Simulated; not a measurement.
# Infrared lines of NaCl

NaCl, cubic, space group Pm3̄m (No. 221), with a = 3.369 Å. The modes were computed with LDA from force constants that density-functional perturbation theory gave on 4 × 4 × 4 wavevectors (a plane-wave cutoff of 1197 eV and 8 × 8 × 8 k-points). Each line is drawn with a width of 4 cm⁻¹, chosen for the plot; the lines are those of transverse modes, and the longitudinal ones of polar modes lie higher.

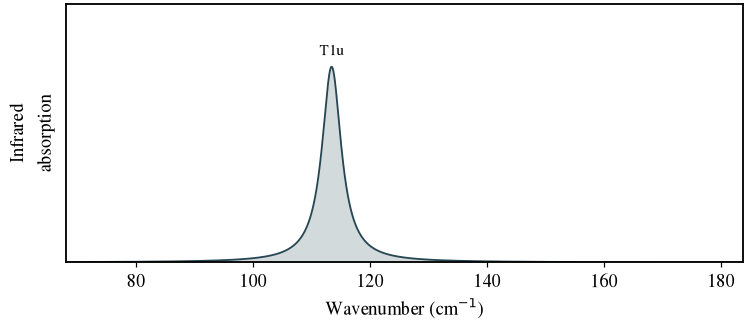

With two atoms in the primitive cell there are 3 optical modes. The two transverse ones lie at 113.5 cm⁻¹; the longitudinal one is lifted by its electric field. The vibrations raise the dielectric constant from 2.90 (electrons alone) to 12.66. By the Lyddane–Sachs–Teller relation the longitudinal partner of the single infrared mode then lies at 237 cm⁻¹. Away from the zone centre this structure has imaginary frequencies with LDA, so it isn't stable at this level.

NaCl normally takes another structure (Fm3̄m).

The run (DFPT phonons, LDA, NaCl, 2 atoms, k-mesh 8×8×8, cutoff 1197.3 eV, q-mesh 4×4×4) took 6.2 min on 2 threads of Arm Neoverse V2, shared host.
